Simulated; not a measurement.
# LiF (Griceite, Fm-3m): modes against biaxial strain in the (111) plane

Aim: how do the optical modes of LiF (Griceite, Fm-3m) shift and split under this strain?

Calculated with an electronic-structure code; DFT PBE, scalar-relativistic, plane waves, PAW; PAW set soft_1.

## Step 1: The starting structure

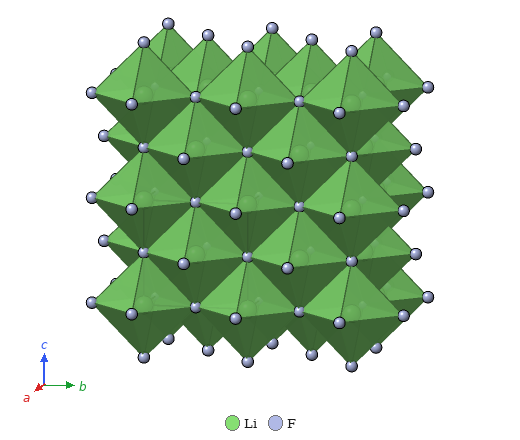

Start, viewed slightly off an axis; lithium green, fluorine light blue. 1×2×2 cells are drawn. This picture shows the conventional cell, with its axes. Some periodic images of atoms are drawn too.

## Step 2: Relaxation

Harmonic phonons are second derivatives at a point where the forces vanish, and they are wanted at zero stress, so atoms and cell are relaxed first.

Contents of input.yaml:

```yaml
crystal:
  lattice:
    - [0.0, 2.014, 2.014]
    - [2.014, 0.0, 2.014]
    - [2.014, 2.014, 0.0]
  atoms:
    - { symbol: Li, position: [0.0, 0.0, 0.0] }
    - { symbol: F, position: [0.5, 0.5, 0.5] }
kpoints:
  mp_grid: { grid: [10, 10, 10] }
hamiltonian:
  xc: pbe
  pseudopotentials: { kind: paw, paw: { folder: soft_1 } }
scf:
  occupations: { method: gaussian, width: 0.02 }
output:
  forces: true
  stress: true
  eigenvalues: true
relax:
  adjacent_minimum: "off"
  f_tol: 0.005
  max_steps: 80
  cell: { stress_tol: 0.05 }
```

The run is started by

```
> dft run input.yaml --threads 4 --pin off --max-ram 10240MiB --backend cpu --events-out ev --progress --plain --runs-dir out
```

Numbers of over 12 decimals in the logs are rounded to 6 here.

The program printed:

```text
Engine: dft, aarch64-unknown-linux-gnu
Pseudopotentials: kind: paw
Pseudopotential: Li, paw, valence charge 3, recommended cutoff 420 eV (normal), soft_1/Li.paw
Pseudopotential: F, paw, valence charge 7, recommended cutoff 420 eV (normal), soft_1/F.paw
Functional definition: PBE
  parameter kappa = 0.804
  parameter beta = 0.066725
  exchange = pbe_x(kappa = kappa, mu = beta*pi^2/3)
  correlation = pbe_c(beta = beta)
Crystal: 2 atoms, lattice volume = 16.338 Å³
Basis set: ecut = 420 eV, 331 PW (Γ), exchange–correlation on 40×40×40 points (8 copies of the dense FFT grid, shifted against one another)
Bands: 9, of which v1, the nominal top of the filled ones, is band 5 counted from 1 (4 counted from 0)
Symmetry: 48 space group operations
Space group: Fm-3m (ITA 225), of the structure as read, at distance tolerance 2.5e-5 Å
k-points: 47 of 1000
Non-local potential: Li, projectors of the file, l = 0: 3, l = 1: 2, l = 2: 1
Non-local potential: F, projectors of the file, l = 0: 2, l = 1: 2, l = 2: 1
PAW form: soft (Blöchl's): semilocal exchange-correlation on the pseudo side does not see the compensation charge
PAW one-centre angular grid: Li, 110 points (default); XC on 96 Gauss nodes
PAW one-centre angular grid: F, 110 points (default); XC on 64 Gauss nodes
Initial density: superposition of atomic densities (chi_scale 0.1, normalization cell, long waves kept (reshape's long-wave potential 0.00 eV rms))
Initial wavefunctions: pseudopotential atomic-orbital guess
Functional: x = pbe(κ = 0.804, μ = 0.219515), c = pbe(β = 0.066725)
SCF iter   1: F=—  HF=-1016.038137 eV  |F-HF|=—  |Δ(HF+E_count)|=         —  Δρ=5.91e-2  dr2=2.99e-1  ethr=3.10e-3  ⟨swp⟩=5.4  Hψ=2604  notcnv=0
preconditioner: auto → none  [insulator: Δε(μ)=8.253 eV  Ē_g=21.871 eV  σ=0.020 eV  W_gap=1.00  n_scr=0 (ndim 8)  ℏωp=26.0 eV  f_vac=0.000  D(μ)=0.00/eV (n_scr^D=0)  ε∞_Penn≈2.4]
SCF iter   2: F=—  HF=-1016.138342 eV  |F-HF|=—  |Δ(HF+E_count)|=   1.00e-1  Δρ=3.12e-2  dr2=7.82e-2  ethr=2.99e-3  ⟨swp⟩=2.0  Hψ=987  notcnv=0
SCF iter   3: F=—  HF=-1016.177857 eV  |F-HF|=—  |Δ(HF+E_count)|=   3.95e-2  Δρ=1.76e-2  dr2=2.52e-2  ethr=7.82e-4  ⟨swp⟩=2.0  Hψ=798  notcnv=0
SCF iter   4: F=—  HF=-1016.173087 eV  |F-HF|=—  |Δ(HF+E_count)|=   4.77e-3  Δρ=1.24e-3  dr2=1.53e-4  ethr=2.52e-4  ⟨swp⟩=2.4  Hψ=741  notcnv=0
SCF iter   5: F=—  HF=-1016.173258 eV  |F-HF|=—  |Δ(HF+E_count)|=   1.71e-4  Δρ=8.03e-5  dr2=3.38e-7  ethr=1.53e-6  ⟨swp⟩=2.6  Hψ=808  notcnv=0
SCF iter   6: F=—  HF=-1016.173209 eV  |F-HF|=—  |Δ(HF+E_count)|=   4.97e-5  Δρ=1.31e-5  dr2=1.31e-8  ethr=1.00e-9  ⟨swp⟩=5.0  Hψ=2057  notcnv=0
SCF iter   7: F=-1016.173209 eV  HF=-1016.173209 eV  |F-HF|=7.92e-10  |Δ(HF+E_count)|=   1.88e-8  Δρ=2.34e-6  dr2=2.89e-10  ethr=1.31e-10  ⟨swp⟩=1.1  Hψ=1318  notcnv=0
SCF 1 converged in 7 iterations: F = -1016.173209 eV  dr2 = 2.89e-10
  greatest PAW one-centre occupation: 1.000 electrons in one spin orbital (limit 2), on the Li atom at site 0 (counted from 0), in its partial waves of l = 0
relax step   1: F+E_penalty+E_count = -1016.17320871 eV  Δ(F+E_penalty+E_count) = +0.000e0 eV  max|allowed force component| = 6.837e-29 eV/Å  Δτ_max = 0.0000 Å  P = +2.071 GPa  Ω = 16.338 Å³  (7 SCF iters, dr2 threshold 1.00e-7 eV, accepted)
Crystal: 2 atoms, lattice volume = 16.483 Å³
Initial density: handed on by an earlier stage of this run
Initial wavefunctions: those handed on with the density
iter 1 solved again at ethr=2.73e-7 eV; its pass at ethr=3.10e-3 eV (dr2=2.73e-5 eV) is discarded
SCF iter   1: F=—  HF=-1016.174463 eV  |F-HF|=—  |Δ(HF+E_count)|=         —  Δρ=6.10e-4  dr2=2.57e-5  ethr=2.73e-7  ⟨swp⟩=2.0  Hψ=3398  notcnv=0
preconditioner: auto → none  [insulator: Δε(μ)=9.020 eV  Ē_g=22.601 eV  σ=0.020 eV  W_gap=1.00  n_scr=0 (ndim 8)  ℏωp=25.9 eV  f_vac=0.000  D(μ)=0.00/eV (n_scr^D=0)  ε∞_Penn≈2.3]
SCF iter   2: F=—  HF=-1016.174405 eV  |F-HF|=—  |Δ(HF+E_count)|=   5.79e-5  Δρ=1.87e-4  dr2=3.66e-6  ethr=2.57e-7  ⟨swp⟩=2.0  Hψ=564  notcnv=0
SCF iter   3: F=—  HF=-1016.174405 eV  |F-HF|=—  |Δ(HF+E_count)|=   5.92e-7  Δρ=1.15e-4  dr2=9.86e-7  ethr=3.66e-8  ⟨swp⟩=2.0  Hψ=546  notcnv=0
SCF iter   4: F=-1016.174405 eV  HF=-1016.174405 eV  |F-HF|=1.65e-8  |Δ(HF+E_count)|=   9.68e-8  Δρ=1.09e-5  dr2=9.31e-9  ethr=2.00e-9  ⟨swp⟩=2.0  Hψ=1401  notcnv=0
SCF 2 converged in 4 iterations: F = -1016.174405 eV  dr2 = 9.31e-9
relax step   2: F+E_penalty+E_count = -1016.17440491 eV  Δ(F+E_penalty+E_count) = -1.196e-3 eV  max|allowed force component| = 1.003e-29 eV/Å  Δτ_max = 0.0000 Å  P = +1.369 GPa  Ω = 16.483 Å³  energy of the carried Pulay correction = -3.494e-4 eV  (4 SCF iters, dr2 threshold 2.00e-7 eV, accepted)
Crystal: 2 atoms, lattice volume = 16.771 Å³
iter 1 solved again at ethr=1.00e-6 eV; its pass at ethr=3.10e-3 eV (dr2=1.00e-4 eV) is discarded
SCF iter   1: F=—  HF=-1016.175043 eV  |F-HF|=—  |Δ(HF+E_count)|=         —  Δρ=1.19e-3  dr2=9.78e-5  ethr=1.00e-6  ⟨swp⟩=2.0  Hψ=3405  notcnv=0
preconditioner: auto → none  [insulator: Δε(μ)=8.872 eV  Ē_g=22.417 eV  σ=0.020 eV  W_gap=1.00  n_scr=0 (ndim 8)  ℏωp=25.6 eV  f_vac=0.000  D(μ)=0.00/eV (n_scr^D=0)  ε∞_Penn≈2.3]
SCF iter   2: F=—  HF=-1016.174966 eV  |F-HF|=—  |Δ(HF+E_count)|=   7.72e-5  Δρ=3.71e-4  dr2=1.44e-5  ethr=9.78e-7  ⟨swp⟩=2.0  Hψ=564  notcnv=0
SCF iter   3: F=—  HF=-1016.174964 eV  |F-HF|=—  |Δ(HF+E_count)|=   1.98e-6  Δρ=2.28e-4  dr2=3.93e-6  ethr=1.44e-7  ⟨swp⟩=2.0  Hψ=543  notcnv=0
SCF iter   4: F=-1016.174965 eV  HF=-1016.174965 eV  |F-HF|=6.81e-8  |Δ(HF+E_count)|=   4.50e-7  Δρ=2.16e-5  dr2=3.84e-8  ethr=2.00e-9  ⟨swp⟩=2.3  Hψ=1546  notcnv=0
SCF 3 converged in 4 iterations: F = -1016.174965 eV  dr2 = 3.84e-8
relax step   3: F+E_penalty+E_count = -1016.17496462 eV  Δ(F+E_penalty+E_count) = -5.597e-4 eV  max|allowed force component| = 3.004e-29 eV/Å  Δτ_max = 0.0000 Å  P = +0.035 GPa  Ω = 16.771 Å³  energy of the carried Pulay correction = -1.040e-3 eV  (4 SCF iters, dr2 threshold 2.00e-7 eV, accepted)
[...]
relax step   4: F+E_penalty+E_count = -1016.17610424 eV  Δ(F+E_penalty+E_count) = -1.140e-3 eV  max|allowed force component| = 2.998e-29 eV/Å  Δτ_max = 0.0000 Å  P = +0.198 GPa  Ω = 16.771 Å³  stress off target by 1.98e-1 GPa  SCF on the basis re-selected at this cell (its energy is not comparable with the rows above)  (5 SCF iters)
[...]
relax step   5: F+E_penalty+E_count = -1016.17602572 eV  Δ(F+E_penalty+E_count) = +7.852e-5 eV  max|allowed force component| = 1.061e-29 eV/Å  Δτ_max = 0.0000 Å  P = +0.019 GPa  Ω = 16.815 Å³  energy of the carried Pulay correction = -1.075e-4 eV  (3 SCF iters, dr2 threshold 9.77e-8 eV, accepted)
iter 1 solved again at ethr=4.89e-6 eV; its pass at ethr=3.10e-3 eV (dr2=4.89e-4 eV) is discarded
SCF iter   1: F=—  HF=-1016.176264 eV  |F-HF|=—  |Δ(HF+E_count)|=         —  Δρ=2.90e-5  dr2=5.95e-8  ethr=4.89e-6  ⟨swp⟩=1.9  Hψ=3471  notcnv=0
eigensolver tolerance schedule: the retry pair's looser diagonalisation over-reported the residual by 8205.27 of it (diagonalisation noise at an unbounded share of the residual, at the tolerance the schedule requests for it); recorded, not acted on — ethr = c·dr2/N_el stays at c = 1.0e-1
preconditioner: auto → none  [insulator: Δε(μ)=8.844 eV  Ē_g=22.384 eV  σ=0.020 eV  W_gap=1.00  n_scr=0 (ndim 8)  ℏωp=25.6 eV  f_vac=0.000  D(μ)=0.00/eV (n_scr^D=0)  ε∞_Penn≈2.3]
SCF iter   2: F=—  HF=-1016.176213 eV  |F-HF|=—  |Δ(HF+E_count)|=   5.15e-5  Δρ=1.57e-5  dr2=1.46e-8  ethr=5.95e-10  ⟨swp⟩=2.0  Hψ=658  notcnv=0
SCF iter   3: F=—  HF=-1016.176213 eV  |F-HF|=—  |Δ(HF+E_count)|=   2.25e-8  Δρ=4.21e-6  dr2=1.66e-9  ethr=1.46e-10  ⟨swp⟩=2.6  Hψ=661  notcnv=0
SCF iter   4: F=—  HF=-1016.176213 eV  |F-HF|=—  |Δ(HF+E_count)|=  2.33e-10  Δρ=1.34e-6  dr2=1.46e-10  ethr=1.66e-11  ⟨swp⟩=2.0  Hψ=596  notcnv=0
SCF iter   5: F=-1016.176213 eV  HF=-1016.176213 eV  |F-HF|=3.04e-11  |Δ(HF+E_count)|=  6.14e-12  Δρ=4.16e-7  dr2=5.74e-12  ethr=1.00e-12  ⟨swp⟩=5.0  Hψ=1414  notcnv=0
SCF 6 converged in 5 iterations: F = -1016.176213 eV  dr2 = 5.74e-12
relax step   6: F+E_penalty+E_count = -1016.17621259 eV  Δ(F+E_penalty+E_count) = -1.869e-4 eV  max|allowed force component| = 6.377e-30 eV/Å  Δτ_max = 0.0000 Å  P = +0.024 GPa  Ω = 16.815 Å³  stress off target by 2.37e-2 GPa  SCF on the basis re-selected at this cell (its energy is not comparable with the rows above)  (5 SCF iters)
basis re-selected at this cell: Δ(F+E_penalty+E_count) = -1.869e-4 eV, ΔP = +0.005 GPa vs the last step (what re-selecting the basis moved, of the pressure what is left beyond the Pulay correction that the steps carried, after the strain that the cell walked since its last selection, with what the two solves' SCF thresholds leave and, on support functions, any second-order correction that the steps lacked; it is no m [...]
SCF converged after 5 iterations
Free energy (F): -1016.176213 eV
Harris-Foulkes:  -1016.176213 eV  (|F-HF|=3.04e-11)
Internal energy: -1016.176213 eV  (E = F + TS)
E sigma→0 (E₀):  -1016.176213 eV
Fermi energy:    5.157552 eV
--- Per-component energies (eV) ---
  E_band       = -120.087394
  E_kinetic    = 215.875993
  E_local      = -661.830206  (includes V_loc(G=0)·N_el)
  E_nonlocal   = 67.633997
  E_hartree    = 230.366420
  E_xc         = -87.136963
  E_vxc        = -111.834319  (∫ρ·V_xc dr)
  E_paw        = -229.266344  (= ΣΔE_a)
  E_vpaw       = -90.666715  (= ΣTr[D̂ρ^β])
  E_aug_tail   = 0.001049  (compensation charges beyond the density's cutoff)
  E_ewald      = -551.820158
  E_smearing   = -0.000000  (= −TS)
  E_closure    = 0.000000  (closes the sum)
  Σ components = -1016.176213   (vs F -1016.176213, Δ=0.00e0)
--- Forces (eV/Å), atoms counted from 1 ---
  atom   1  Li    -0.00000000     0.00000000     0.00000000
  atom   2  F      0.00000000    -0.00000000     0.00000000
  max |Σ_I F_I| component: 1.25e-29 eV/Å
--- Stress (GPa, compression-positive) ---
        0.023700      -0.000000      -0.000000
       -0.000000       0.023700      -0.000000
       -0.000000       0.000000       0.023700
  P = ⅓ Tr σ = 0.0237 GPa (0.237 kbar)
--- Band table (eV; the first three rows and the last of 47) ---
  k-point 0: bands = ["-40.2235", "-19.1515", "0.7355", "0.7355", "0.7355", "9.5796", "24.3175", "24.3175", "24.3175"]
  k-point 1: bands = ["-40.2186", "-19.1147", "0.4565", "0.7138", "0.7138", "9.8731", "21.7485", "23.1273", "23.1273"]
  k-point 2: bands = ["-40.2057", "-19.0163", "-0.2101", "0.6584", "0.6584", "10.5353", "19.3108", "21.6760", "21.6760"]
  k-point 46: bands = ["-40.1578", "-18.5192", "-1.5358", "-0.9458", "-0.0491", "15.4387", "15.7888", "17.9046", "19.7192"]
--- Relaxed structure (4 steps of the walk, 4 accepted, 2 SCFs on fresh bases) ---
  F+E_penalty+E_count = -1016.17621259 eV   max|allowed force component| = 6.377e-30 eV/Å   (the final SCF, on the basis selected at the relaxed cell)
  cell:  # Å, volume = 16.8145 Å³
    - [0, 2.033378, 2.033378]
    - [2.033378, 0, 2.033378]
    - [2.033378, 2.033378, 0]
  atoms:
    - { symbol: Li, position: [0, 0, 0] }
    - { symbol: F, position: [0.5, 0.5, 0.5] }
```

Elapsed: 2.4 s, on 4 threads of Arm Neoverse N1, shared host; peak memory 0.27 GiB; 6.7 s of CPU time.

Step by step:

| step | energy less that of the first step (eV) | largest force component (eV/Å) | pressure (GPa) | volume (Å³) |
| --- | --- | --- | --- | --- |
| 1 | 0.0000 | 0.0000 | 2.07 | 16.34 |
| 2 | -0.0012 | 0.0000 | 1.37 | 16.48 |
| 3 | -0.0018 | 0.0000 | 0.04 | 16.77 |
| 4* | -0.0029 | 0.0000 | 0.20 | 16.77 |
| 5 | -0.0028 | 0.0000 | 0.02 | 16.81 |
| 6* | -0.0030 | 0.0000 | 0.02 | 16.81 |

Relaxation steps marked * repeat the geometry before them on a plane-wave basis chosen anew for their cell, so energy and pressure can jump there.

The run keeps the 48 symmetry operations that it works with, so distortions that break them were not tested.

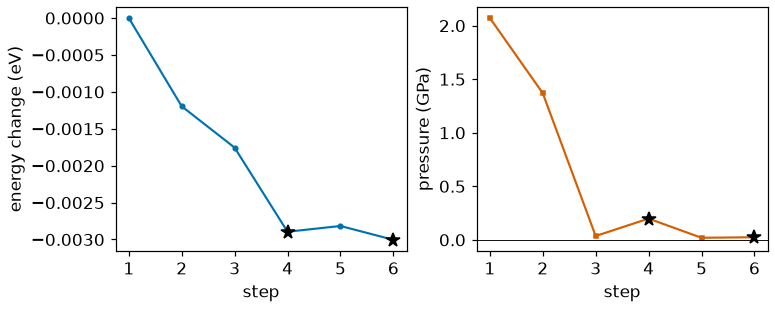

Energy and pressure along the relaxation. Stars mark steps on a basis chosen anew.

| conventional cell, symmetrised | before | after | change |
| --- | --- | --- | --- |
| a (Å) | 4.028 | 4.067 | +1.0 % |
| b (Å) | 4.028 | 4.067 | +1.0 % |
| c (Å) | 4.028 | 4.067 | +1.0 % |
| volume (Å³/atom) | 8.17 | 8.41 | +2.9 % |

The relaxed structure:

```xyz
2
Lattice="0.0000 2.0334 2.0334 2.0334 0.0000 2.0334 2.0334 2.0334 0.0000" Properties=species:S:1:pos:R:3 pbc="T T T"
Li    0.0000    0.0000    0.0000
F     2.0334    2.0334    2.0334
```

Numbers from this step:

```yaml
pressure: 0.02370 GPa
gap_on_the_k_mesh: 8.844 eV
volume_per_atom: 8.407 Å³
```

In this step the volume went from 8.17 to 8.41 Å³/atom.

## Step 3: Tight relaxation

Phonons need small forces and stress, so the relaxation is finished with tight tolerances on 12×12×12 k points.

input.yaml, the sections that differ from step 2:

```yaml
crystal:
  lattice:
    - [0.0, 2.0333783965, 2.0333783965]
    - [2.0333783965, 0.0, 2.0333783965]
    - [2.0333783965, 2.0333783965, 0.0]
  atoms:
    - { symbol: Li, position: [0.0, 0.0, 0.0] }
    - { symbol: F, position: [0.5, 0.5, 0.5] }
kpoints:
  mp_grid: { grid: [12, 12, 12] }
scf:
  occupations: { method: fixed }
relax:
  adjacent_minimum: "off"
  f_tol: 0.001
  max_steps: 60
  cell: { stress_tol: 0.01 }
# hamiltonian, output: as in step 2
```

The program printed:

```text
[...]
Crystal: 2 atoms, lattice volume = 16.815 Å³
Basis set: ecut = 420 eV, 331 PW (Γ), exchange–correlation on 40×40×40 points (8 copies of the dense FFT grid, shifted against one another)
Bands: 9, of which v1, the nominal top of the filled ones, is band 5 counted from 1 (4 counted from 0)
Symmetry: 48 space group operations
[...]
k-points: 72 of 1728
[...]
-0.000000      -0.000000       0.002526
  P = ⅓ Tr σ = 0.0025 GPa (0.025 kbar)
--- Band table (eV; the first three rows and the last of 72) ---
[...]
--- Relaxed structure (3 steps of the walk, 3 accepted, 1 SCFs on fresh bases) ---
[...]
cell:  # Å, volume = 16.8202 Å³
    - [0, 2.033609, 2.033609]
    - [2.033609, 0, 2.033609]
    - [2.033609, 2.033609, 0]
  atoms:
    - { symbol: Li, position: [0, 0, 0] }
    - { symbol: F, position: [0.5, 0.5, 0.5] }
[key lines of the parts left out:]
SCF converged after 6 iterations
Free energy (F): -1016.176277 eV
Fermi energy:    0.733192 eV
```

Run time: 2 s. Hardware: 4 threads; peak memory 0.27 GiB; 5.9 s of CPU time.

Little changed from the start: no atom moved by 0.005 Å and no cell edge by 0.1 %.

Numbers from this step:

```yaml
pressure: 0.002526 GPa
gap_on_the_k_mesh: 8.841 eV
volume_per_atom: 8.410 Å³
```

The forces vanish by symmetry and the pressure is 0.003 GPa, within the tolerances set. The cell now holds 8.41 Å³/atom.

(Continued in part 2 of 3.)

[Logs are printed without paths, hosts, clocks, repeated set-up lines and the standing remarks that a program may print on its own settings, such as how far it seeks lower states.]

[Hosts, paths, dates, database ids (printed as entryN), source tags and the programs' standing remarks are cut or masked in the printed files.]
